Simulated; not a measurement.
## V_Rh (−3) in a 56-atom cell of MgRh2O4 (Fd-3m)

One charge state (−3) of a vacancy in MgRh2O4 (Fd-3m), run in a cell of 56 host atoms with 1 Rh taken out.

Method: plane-wave PAW DFT, PBEsol; relaxation and single points of a defect supercell at fixed charge in a uniform background.

### 1. Starting point

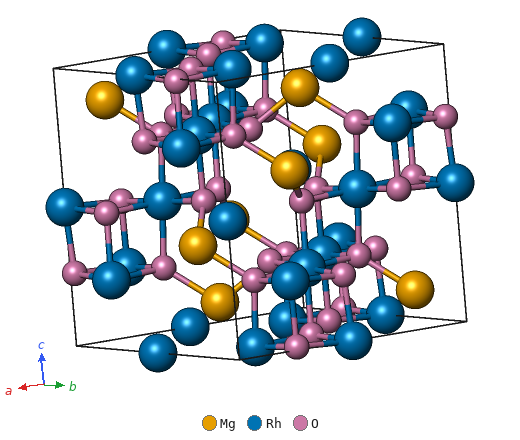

The starting structure, seen from a free direction (magnesium orange, rhodium blue, oxygen pink). Bonds to atoms that aren't drawn are left out. Some periodic images of atoms are drawn too.

The cell holds 55 atoms: 8 Mg, 15 Rh and 32 O. Its edges and angles: a = 8.527 Å, b = 8.527 Å, c = 8.527 Å, α = 90.0°, β = 90.0°, γ = 90.0°. It derives from MgRh2O4 (space group Fd-3m). Nearest the centre at fractional (0.375, 0.125, 0.375): O41 at 2.04 Å, O44 at 2.04 Å, O54 at 2.04 Å, O36 at 2.04 Å, O28 at 2.04 Å, O32 at 2.04 Å, Rh10 at 3.01 Å, Rh16 at 3.01 Å. The cell carries charge −3.

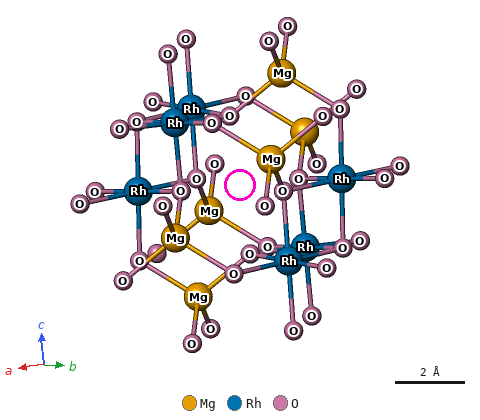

The atoms within 5 Å of the centre. A ring marks the centre wherever it is empty.

Screening for the image-charge correction: ε∞ = 7.23, ε0 = 10.77, computed on the host (DFPT, PBEsol).

The cell's shortest repeat is 8.5 Å.

### 2. Relaxation, PBEsol

Random displacements of about 0.05 Å break the site symmetry at the start, so that the relaxation can reach a distorted minimum if there is one. Forces are taken at the zone centre alone. The cell holds 3 electrons more than the neutral one, with a uniform background that keeps it neutral on the whole.

qm3.relax/input.yaml

```yaml
crystal:
  lattice:
    - [8.52662362, 0.0, 0.0]
    - [0.0, 8.52662362, 0.0]
    - [0.0, 0.0, 8.52662362]
  atoms:
    - { symbol: Mg, position: [0.25, 0.25, 0.75] }
    - { symbol: Mg, position: [0.25, 0.75, 0.25] }
    - { symbol: Mg, position: [0.75, 0.25, 0.25] }
    - { symbol: Mg, position: [0.75, 0.75, 0.75] }
    - { symbol: Mg, position: [0.0, 0.0, 0.5] }
    - { symbol: Mg, position: [0.0, 0.5, 0.0] }
    - { symbol: Mg, position: [0.5, 0.0, 0.0] }
    - { symbol: Mg, position: [0.5, 0.5, 0.5] }
    - { symbol: Rh, position: [0.375, 0.375, 0.125] }
    - { symbol: Rh, position: [0.375, 0.875, 0.625] }
    - { symbol: Rh, position: [0.875, 0.375, 0.625] }
    - { symbol: Rh, position: [0.875, 0.875, 0.125] }
    - { symbol: Rh, position: [0.375, 0.625, 0.875] }
    - { symbol: Rh, position: [0.875, 0.125, 0.875] }
    - { symbol: Rh, position: [0.875, 0.625, 0.375] }
    - { symbol: Rh, position: [0.125, 0.375, 0.375] }
    - { symbol: Rh, position: [0.125, 0.875, 0.875] }
    - { symbol: Rh, position: [0.625, 0.375, 0.875] }
    - { symbol: Rh, position: [0.625, 0.875, 0.375] }
    - { symbol: Rh, position: [0.125, 0.125, 0.125] }
    - { symbol: Rh, position: [0.125, 0.625, 0.625] }
    - { symbol: Rh, position: [0.625, 0.125, 0.625] }
    - { symbol: Rh, position: [0.625, 0.625, 0.125] }
    - { symbol: O, position: [0.11403531, 0.38596469, 0.61403531] }
    - { symbol: O, position: [0.11403531, 0.88596469, 0.11403531] }
    - { symbol: O, position: [0.61403531, 0.38596469, 0.11403531] }
    - { symbol: O, position: [0.61403531, 0.88596469, 0.61403531] }
    - { symbol: O, position: [0.13596469, 0.13596469, 0.36403531] }
    - { symbol: O, position: [0.13596469, 0.63596469, 0.86403531] }
    - { symbol: O, position: [0.63596469, 0.13596469, 0.86403531] }
    - { symbol: O, position: [0.63596469, 0.63596469, 0.36403531] }
    - { symbol: O, position: [0.36403531, 0.36403531, 0.36403531] }
    - { symbol: O, position: [0.36403531, 0.86403531, 0.86403531] }
    - { symbol: O, position: [0.86403531, 0.36403531, 0.86403531] }
    - { symbol: O, position: [0.86403531, 0.86403531, 0.36403531] }
    - { symbol: O, position: [0.36403531, 0.13596469, 0.13596469] }
    - { symbol: O, position: [0.36403531, 0.63596469, 0.63596469] }
    - { symbol: O, position: [0.86403531, 0.13596469, 0.63596469] }
    - { symbol: O, position: [0.86403531, 0.63596469, 0.13596469] }
    - { symbol: O, position: [0.38596469, 0.38596469, 0.88596469] }
    - { symbol: O, position: [0.38596469, 0.88596469, 0.38596469] }
    - { symbol: O, position: [0.88596469, 0.38596469, 0.38596469] }
    - { symbol: O, position: [0.88596469, 0.88596469, 0.88596469] }
    - { symbol: O, position: [0.38596469, 0.11403531, 0.61403531] }
    - { symbol: O, position: [0.38596469, 0.61403531, 0.11403531] }
    - { symbol: O, position: [0.88596469, 0.11403531, 0.11403531] }
    - { symbol: O, position: [0.88596469, 0.61403531, 0.61403531] }
    - { symbol: O, position: [0.13596469, 0.36403531, 0.13596469] }
    - { symbol: O, position: [0.13596469, 0.86403531, 0.63596469] }
    - { symbol: O, position: [0.63596469, 0.36403531, 0.63596469] }
    - { symbol: O, position: [0.63596469, 0.86403531, 0.13596469] }
    - { symbol: O, position: [0.11403531, 0.11403531, 0.88596469] }
    - { symbol: O, position: [0.11403531, 0.61403531, 0.38596469] }
    - { symbol: O, position: [0.61403531, 0.11403531, 0.38596469] }
    - { symbol: O, position: [0.61403531, 0.61403531, 0.88596469] }
  host:
    repeats: [1, 1, 1]
    atoms:
      - { symbol: Mg, position: [0.25, 0.25, 0.75] }
      - { symbol: Mg, position: [0.25, 0.75, 0.25] }
      # ... 54 more atoms of the perfect host
total_charge: -3
basis:
  ecutwfc: 420
  xc_grid: 2
hamiltonian:
  xc: pbesol
kpoints:
  mp_grid: { grid: [1, 1, 1] }
scf:
  occupations: { method: fixed }
  max_iter: 60
output:
  forces: true
  charged_corrections:
    epsilon: 7.23
    static_epsilon: 10.77
    defect_position: [0.375, 0.125, 0.375]
relax:
  f_tol: 0.02
  max_steps: 80
  random_displacement: { amplitude: 0.05, seed: 7325 }
checkpoint:
  write: "../qm3.relax.run"
  compress: false
  write_wavefunctions: true
  write_every: 100000
```

Started as:

```sh
dft run input.yaml --threads 4 --pin off --max-ram 6594MiB --backend cpu --events-out ev --progress --plain --runs-dir out
```

Numbers of over 12 decimals in the logs are rounded to 6 here.

The log of the run:

```text
[... repeated set-up lines and file paths are left out, and long positions are rounded to six places ...]
Engine: dft, aarch64-unknown-linux-gnu
Pseudopotentials: kind: paw
Pseudopotential: Mg, paw, valence charge 10, recommended cutoff 420 eV (normal), Mg.paw
Pseudopotential: Rh, paw, valence charge 17, recommended cutoff 420 eV (normal), Rh.paw
Pseudopotential: O, paw, valence charge 6, recommended cutoff 420 eV (normal), O.paw
Functional definition: PBEsol
  exchange = pbesol_x
  correlation = pbesol_c
Crystal: 55 atoms, lattice volume = 619.914 Å³
Basis set: ecut = 420 eV, 12149 PW (Γ), exchange–correlation on 120×120×120 points (8 copies of the dense FFT grid, shifted against one another)
Bands: 320, of which v1, the nominal top of the filled ones, is band 265 counted from 1 (264 counted from 0)
Symmetry: 1 space group operations
k-points: 1
Non-local potential: Mg, projectors of the file, l = 0: 3, l = 1: 2, l = 2: 1
Non-local potential: Rh, projectors of the file, l = 0: 3, l = 1: 2, l = 2: 2, l = 3: 1
Non-local potential: O, projectors of the file, l = 0: 2, l = 1: 2, l = 2: 1
PAW form: soft (Blöchl's): semilocal exchange-correlation on the pseudo side does not see the compensation charge
PAW frozen core: Mg, regenerated for the run's functional, and the local potential with it (the file was generated under x = pbe(κ = 0.804, μ = 0.219515), c = pbe(β = 0.066725))
PAW frozen core: Rh, regenerated for the run's functional, and the local potential with it (the file was generated under x = pbe(κ = 0.804, μ = 0.219515), c = pbe(β = 0.066725))
PAW frozen core: O, regenerated for the run's functional, and the local potential with it (the file was generated under x = pbe(κ = 0.804, μ = 0.219515), c = pbe(β = 0.066725))
PAW one-centre angular grid: Mg, 110 points (default); XC on 64 Gauss nodes
PAW one-centre angular grid: Rh, 590 points (default); XC on 64 Gauss nodes
PAW one-centre angular grid: O, 110 points (default); XC on 64 Gauss nodes
Initial density: superposition of atomic densities (neutral atoms scaled as one to the charged cell's electrons: chi_scale 0, normalization atom), corrected by the library's trained network
Initial wavefunctions: pseudopotential atomic-orbital guess
Functional: x = pbesol(κ = 0.804, μ = 0.123457), c = pbesol(β = 0.046)
SCF iter   1: F=—  HF=-128276.097547 eV  |F-HF|=—  |Δ(HF+E_count)|=         —  Δρ=2.77e-2  dr2=5.80e0  ethr=1.77e-3  ⟨swp⟩=5.0  Hψ=942  notcnv=0  defer=52
preconditioner: auto → Resta (q_TF=auto, 2.658 Å⁻¹)  ε∞=7.7  [insulator: Δε(μ)=0.391 eV  Ē_g=10.683 eV  n_scr=202 (ndim 8)  ℏωp=27.7 eV  f_vac=0.080  ε∞_Penn≈7.7]
SCF iter   2: F=—  HF=-128274.815448 eV  |F-HF|=—  |Δ(HF+E_count)|=    1.28e0  Δρ=1.63e-2  dr2=1.55e0  ethr=1.09e-3  ⟨swp⟩=2.0  Hψ=410  notcnv=0  defer=49
SCF iter   3: F=—  HF=-128274.792367 eV  |F-HF|=—  |Δ(HF+E_count)|=   2.31e-2  Δρ=9.96e-3  dr2=1.33e0  ethr=2.93e-4  ⟨swp⟩=3.0  Hψ=423  notcnv=0  defer=53
SCF iter   4: F=—  HF=-128274.648288 eV  |F-HF|=—  |Δ(HF+E_count)|=   1.44e-1  Δρ=4.26e-3  dr2=2.32e-1  ethr=2.51e-4  ⟨swp⟩=2.0  Hψ=356  notcnv=0  defer=53
SCF iter   5: F=—  HF=-128274.717359 eV  |F-HF|=—  |Δ(HF+E_count)|=   6.91e-2  Δρ=1.75e-2  dr2=3.14e0  ethr=4.37e-5  ⟨swp⟩=3.0  Hψ=394  notcnv=0  defer=53  recentre
SCF iter   6: F=—  HF=-128274.630776 eV  |F-HF|=—  |Δ(HF+E_count)|=   8.66e-2  Δρ=2.03e-3  dr2=2.33e-2  ethr=4.37e-5  ⟨swp⟩=3.0  Hψ=384  notcnv=0  defer=53
SCF iter   7: F=—  HF=-128274.628633 eV  |F-HF|=—  |Δ(HF+E_count)|=   2.14e-3  Δρ=1.28e-3  dr2=2.10e-2  ethr=4.39e-6  ⟨swp⟩=2.0  Hψ=356  notcnv=0  defer=53
SCF iter   8: F=—  HF=-128274.627875 eV  |F-HF|=—  |Δ(HF+E_count)|=   7.58e-4  Δρ=5.03e-4  dr2=1.59e-3  ethr=3.96e-6  ⟨swp⟩=2.0  Hψ=275  notcnv=0  defer=53
SCF iter   9: F=—  HF=-128274.626257 eV  |F-HF|=—  |Δ(HF+E_count)|=   1.62e-3  Δρ=4.53e-4  dr2=1.79e-3  ethr=2.99e-7  ⟨swp⟩=2.0  Hψ=411  notcnv=0  defer=51
SCF iter  10: F=—  HF=-128274.626203 eV  |F-HF|=—  |Δ(HF+E_count)|=   5.42e-5  Δρ=8.77e-5  dr2=6.00e-5  ethr=2.99e-7  ⟨swp⟩=2.0  Hψ=272  notcnv=0  defer=49
SCF iter  11: F=—  HF=-128274.626217 eV  |F-HF|=—  |Δ(HF+E_count)|=   1.42e-5  Δρ=6.71e-5  dr2=3.19e-5  ethr=1.13e-8  ⟨swp⟩=2.0  Hψ=438  notcnv=0  defer=49
SCF iter  12: F=-128274.626217 eV  HF=-128274.626217 eV  |F-HF|=4.04e-7  |Δ(HF+E_count)|=   5.16e-7  Δρ=2.33e-5  dr2=3.75e-6  ethr=1.89e-9  ⟨swp⟩=2.0  Hψ=1027  notcnv=0
SCF 1 converged in 12 iterations: F = -128274.626217 eV  dr2 = 3.75e-6
  greatest PAW one-centre occupation: 1.000 electrons in one spin orbital (limit 2), on the Mg atom at site 2 (counted from 0), in its partial waves of l = 0
relax step   1: F+E_penalty+E_count = -128274.62621690 eV  Δ(F+E_penalty+E_count) = +0.000e0 eV  max|allowed force component| = 3.506e0 eV/Å  Δτ_max = 0.0000 Å  (12 SCF iters, dr2 threshold 1.00e-5 eV, accepted)
[... the SCF cycles and remarks between the steps are left out from here to the last step ...]
relax step   2: F+E_penalty+E_count = -128276.92524246 eV  Δ(F+E_penalty+E_count) = -2.299e0 eV  max|allowed force component| = 9.040e-1 eV/Å  Δτ_max = 0.1744 Å  (9 SCF iters, dr2 threshold 1.00e-4 eV, accepted)
relax step   3: F+E_penalty+E_count = -128277.41543218 eV  Δ(F+E_penalty+E_count) = -4.902e-1 eV  max|allowed force component| = 2.509e-1 eV/Å  Δτ_max = 0.1405 Å  (8 SCF iters, dr2 threshold 5.11e-5 eV, accepted)
relax step   4: F+E_penalty+E_count = -128277.44799945 eV  Δ(F+E_penalty+E_count) = -3.257e-2 eV  max|allowed force component| = 3.305e-2 eV/Å  Δτ_max = 0.0241 Å  (8 SCF iters, dr2 threshold 4.18e-6 eV, accepted)
SCF iter   1: F=—  HF=-128277.450789 eV  |F-HF|=—  |Δ(HF+E_count)|=         —  Δρ=1.02e-3  dr2=1.25e-3  ethr=3.90e-6  ⟨swp⟩=5.0  Hψ=642  notcnv=0  defer=53
SCF iter   2: F=—  HF=-128277.450721 eV  |F-HF|=—  |Δ(HF+E_count)|=   6.86e-5  Δρ=5.18e-4  dr2=2.99e-4  ethr=2.36e-7  ⟨swp⟩=2.0  Hψ=407  notcnv=0  defer=53
SCF iter   3: F=—  HF=-128277.450736 eV  |F-HF|=—  |Δ(HF+E_count)|=   1.51e-5  Δρ=1.73e-4  dr2=1.23e-4  ethr=5.65e-8  ⟨swp⟩=2.0  Hψ=468  notcnv=0  defer=49
SCF iter   4: F=—  HF=-128277.450679 eV  |F-HF|=—  |Δ(HF+E_count)|=   5.71e-5  Δρ=3.21e-5  dr2=4.33e-6  ethr=2.32e-8  ⟨swp⟩=2.0  Hψ=439  notcnv=0  defer=49
SCF iter   5: F=—  HF=-128277.448819 eV  |F-HF|=—  |Δ(HF+E_count)|=   1.86e-3  Δρ=2.23e-5  dr2=2.90e-6  ethr=8.17e-10  ⟨swp⟩=2.0  Hψ=536  notcnv=0  defer=49
SCF iter   6: F=—  HF=-128277.448819 eV  |F-HF|=—  |Δ(HF+E_count)|=   1.27e-7  Δρ=9.15e-6  dr2=3.64e-7  ethr=5.47e-10  ⟨swp⟩=2.0  Hψ=409  notcnv=0  defer=49
SCF iter   7: F=—  HF=-128277.448819 eV  |F-HF|=—  |Δ(HF+E_count)|=   1.67e-7  Δρ=9.91e-6  dr2=8.29e-7  ethr=1.89e-11  ⟨swp⟩=4.0  Hψ=1027  notcnv=0  recentre
SCF iter   8: F=-128277.448819 eV  HF=-128277.448819 eV  |F-HF|=8.98e-9  |Δ(HF+E_count)|=   6.06e-8  Δρ=2.16e-6  dr2=3.25e-8  ethr=1.89e-11  ⟨swp⟩=3.0  Hψ=998  notcnv=0
SCF 5 converged in 8 iterations: F = -128277.448819 eV  dr2 = 3.25e-8
relax step   5: F+E_penalty+E_count = -128277.44881873 eV  Δ(F+E_penalty+E_count) = -8.193e-4 eV  max|allowed force component| = 5.645e-3 eV/Å  Δτ_max = 0.0063 Å  (8 SCF iters, accepted)
NSCF: frozen V_eff on 1 k-points
the band table was solved once a step of the walk had ended and its energy, with any forces and stress, was formed, with the checks that follow a solve (1198 applications of the Hamiltonian). They found nothing against the state; [...]
SCF converged after 8 iterations
Free energy (F): -128277.448819 eV
Harris-Foulkes:  -128277.448819 eV  (|F-HF|=8.98e-9)
Internal energy: -128277.448819 eV  (E = F + TS)
E sigma→0 (E₀):  -128277.448819 eV
Fermi energy:    12.233015 eV
--- Per-component energies (eV) ---
  E_band       = -5885.349550
  E_kinetic    = 14854.573683
  E_local      = -59404.946924  (includes V_loc(G=0)·N_el)
  E_nonlocal   = 7708.525507
  E_hartree    = 21935.442879
  E_xc         = -5880.136712
  E_vxc        = -7472.708809  (∫ρ·V_xc dr)
  E_paw        = -59995.380496  (= ΣΔE_a)
  E_vpaw       = -5441.769562  (= ΣTr[D̂ρ^β])
  E_aug_tail   = 0.095795  (compensation charges beyond the density's cutoff)
  E_ewald      = -47501.365658
  E_core_change = 5.743107  (= ΣΔE_core)
  E_smearing   = -0.000000  (= −TS)
  E_closure    = 0.000000  (closes the sum)
  E_deformation_potential = -54.217521  (in the stress; not in F)
  Σ components = -128277.448819   (vs F -128277.448819, Δ=0.00e0)
--- Forces (eV/Å), atoms counted from 1 ---
  atom   1  Mg     0.00017075    -0.00091733     0.00017802
  atom   2  Mg    -0.00009021    -0.00013199     0.00026580
  [... 7 atoms left out ...]
  atom  10  Rh     0.00564616     0.00430487    -0.00208868
  [... 5 atoms left out ...]
  atom  16  Rh     0.00423879    -0.00485261    -0.00479997
  [... 2 atoms left out ...]
  atom  19  Rh    -0.00472505     0.00386196     0.00450447
  atom  20  Rh     0.00263606     0.00541163     0.00413234
  [... 7 atoms left out ...]
  atom  28  O     -0.00239981    -0.00176305     0.00067865
  [... 3 atoms left out ...]
  atom  32  O      0.00267130     0.00318360     0.00087343
  [... 3 atoms left out ...]
  atom  36  O      0.00252470    -0.00123506    -0.00327337
  [... 4 atoms left out ...]
  atom  41  O     -0.00137209    -0.00321184    -0.00087788
  [... 2 atoms left out ...]
  atom  44  O     -0.00245753     0.00121373     0.00211241
  [... 9 atoms left out ...]
  atom  54  O      0.00307225     0.00187595    -0.00112956
  [... 1 atom left out ...]
  max |Σ_I F_I| component: 4.75e-5 eV/Å
--- Charged-cell corrections in eV (Makov–Payne, q = -3.000 e, ε = 10.770) ---
  F (periodic)     = -128277.448819  (uncorrected; the corrections below are reported, never added to it)
  E_corr1          = +2.002057  (monopole, q²α_M/2εL)
  F Makov-Payne    = -128275.446762  (F + E_corr1; no measured alignment; for a localised charge, not one spread in a band: unchecked)
  no potential alignment in this run, which stands beside a crystal: run the host's input off dft write-host-input, and read the two finished runs by dft place-levels (neither reads a slab, a wire or a sheet, whose cell leaves a vacuum)
--- Band table (eV) ---
  k-point 0: bands = ["-67.0540", "-67.0494", "-67.0494", "-67.0437", [... 312 left out ...] "19.6021", "19.6903", "19.6906", "19.8199"]
--- Relaxed structure (5 steps of the walk, 5 accepted, 0 SCFs on fresh bases) ---
  F+E_penalty+E_count = -128277.44881873 eV   max|allowed force component| = 5.645e-3 eV/Å
  atoms:
    - { symbol: Mg, position: [0.254127, 0.245686, 0.750530] }
    - { symbol: Mg, position: [0.254135, 0.748729, 0.253582] }
    [... 7 atoms left out ...]
    - { symbol: Rh, position: [0.374852, 0.875446, 0.623809] }
    [... 5 atoms left out ...]
    - { symbol: Rh, position: [0.125121, 0.374664, 0.374099] }
    [... 2 atoms left out ...]
    - { symbol: Rh, position: [0.624355, 0.875441, 0.374320] }
    - { symbol: Rh, position: [0.125137, 0.125147, 0.124614] }
    [... 7 atoms left out ...]
    - { symbol: O, position: [0.108035, 0.143739, 0.355546] }
    [... 3 atoms left out ...]
    - { symbol: O, position: [0.356045, 0.391708, 0.355560] }
    [... 3 atoms left out ...]
    - { symbol: O, position: [0.356062, 0.143707, 0.107570] }
    [... 4 atoms left out ...]
    - { symbol: O, position: [0.393423, 0.858405, 0.392876] }
    [... 2 atoms left out ...]
    - { symbol: O, position: [0.393441, 0.106375, 0.640898] }
    [... 9 atoms left out ...]
    - { symbol: O, position: [0.641410, 0.106366, 0.392892] }
    [... 1 atom left out ...]
```

Elapsed: 21 s, on 4 threads of Arm Neoverse V2, shared host; peak memory 0.95 GiB.

Step by step:

```
step  energy less that of the first step (eV)  largest force component (eV/Å)
   1                                   0.0000                          3.5063
   2                                  -2.2990                          0.9040
   3                                  -2.7892                          0.2509
   4                                  -2.8218                          0.0330
   5                                  -2.8226                          0.0056
```

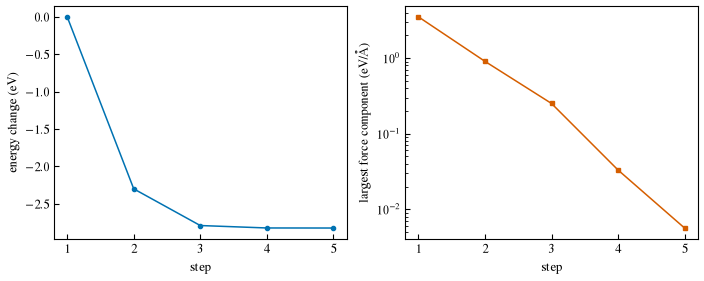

Energy and largest force along the relaxation.

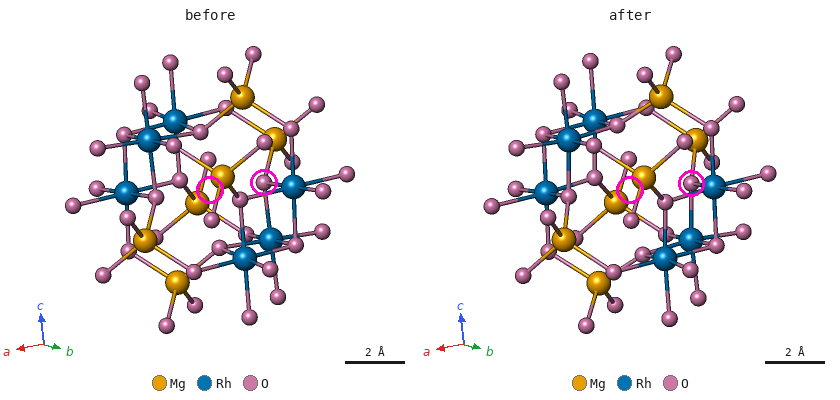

Before and after: the atoms that start within 5 Å of the centre. O28, which moves most, is ringed if it is among them. A ring with no atom in it marks the empty centre.

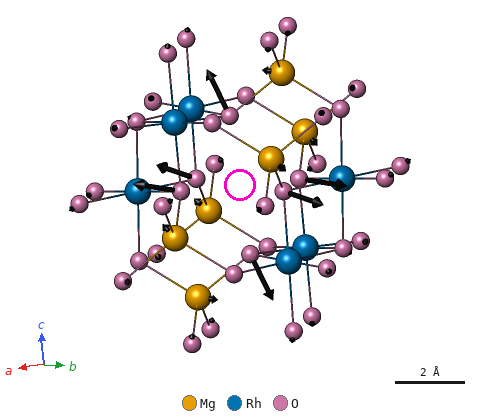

Displacements in the relaxation from the typed sites near the centre, exaggerated, the mean shift taken out; the longest in the cell stands for 0.25 Å. A ring marks the centre wherever it is empty.

The atoms that moved most (Å, from the sites as typed, ahead of the random displacement, the mean shift of all atoms taken out):

```
atom      dx      dy      dz  length
 O28  -0.236   0.066  -0.066   0.254
 O44   0.066  -0.066   0.236   0.253
 O32  -0.066   0.236  -0.066   0.253
 O54   0.236  -0.066   0.066   0.253
 O36  -0.066   0.066  -0.235   0.253
 O41   0.066  -0.235   0.066   0.253
 Mg3   0.011  -0.037   0.037   0.054
 Mg2   0.037  -0.011   0.037   0.054
```

The largest force component ends at 0.0056 eV/Å, within the tolerance of 0.02 eV/Å. The energy fell by 2.82 eV, counted from the randomly displaced start.

The atoms nearest to the centre after the run:

```
atom  distance (Å)
 O44         2.278
 O54         2.282
 O41         2.284
 O32         2.286
 O28         2.288
 O36         2.292
Rh22         3.004
Rh10         3.005
Rh19         3.008
Rh16         3.012
 Rh9         3.015
Rh20         3.016
```

(Continued in part 2 of 2.)

[Logs are printed without paths, hosts, clocks, repeated set-up lines and the standing remarks that a program may print on its own settings, such as how far it seeks lower states.]

[Hosts, paths, dates, database ids (printed as entryN), source tags and the programs' standing remarks are cut or masked in the printed files.]

[A defect's name tells the site on which it was built; relaxed atoms can leave that site.]

[For some hosts the program warned that the k-mesh of the response run may be too coarse for force constants and the static dielectric constant; such warnings are not shown here.]
